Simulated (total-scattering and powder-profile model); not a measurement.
# Reading crystallite size from peak widths: CaV₂O₄

CaV₂O₄ in the tetragonal space group I4₁/amd; a = 6.174 Å and c = 9.279 Å (computed by DFT). The lines were simulated for Cu Kα₁ and Kα₂ radiation with everything equal but the crystallites: large ones, ones of 12 nm and 5 nm, and ones with a microstrain of 0.1 %. The left panel shows the shape that the simulation gives one line, without its neighbours; the right one shows the widths of all lines. All widths are those of the Kα₁ line alone; the Kα₂ line beside it widens the peak that is measured.

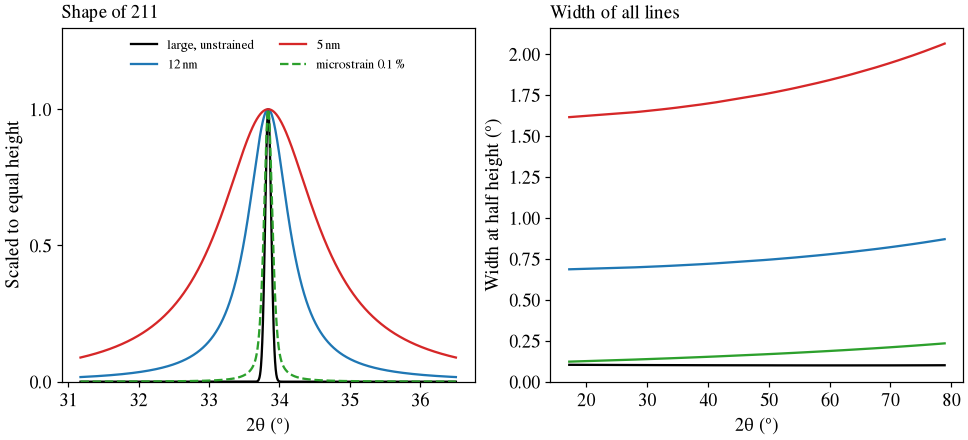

(211) at 33.8° is 0.101° wide for large, unstrained crystallites, which is the instrument's share, and 1.668° for crystallites of 5 nm. Scherrer's formula D = 0.9λ/(β cos θ), with the difference of 1.567° as β, gives 5.3 nm, close to the 5 nm put in. Microstrain, a spread of the lattice constants, broadens lines by 4ε tan θ and so acts most at high angles (0.122° to 0.234° wide over this range at 0.1 %), while the size broadens them by 1/cos θ, nearly evenly at low angles. That difference tells the two apart. The structure is taken as given: this run doesn't tell whether it is the form that the compound takes at room conditions.
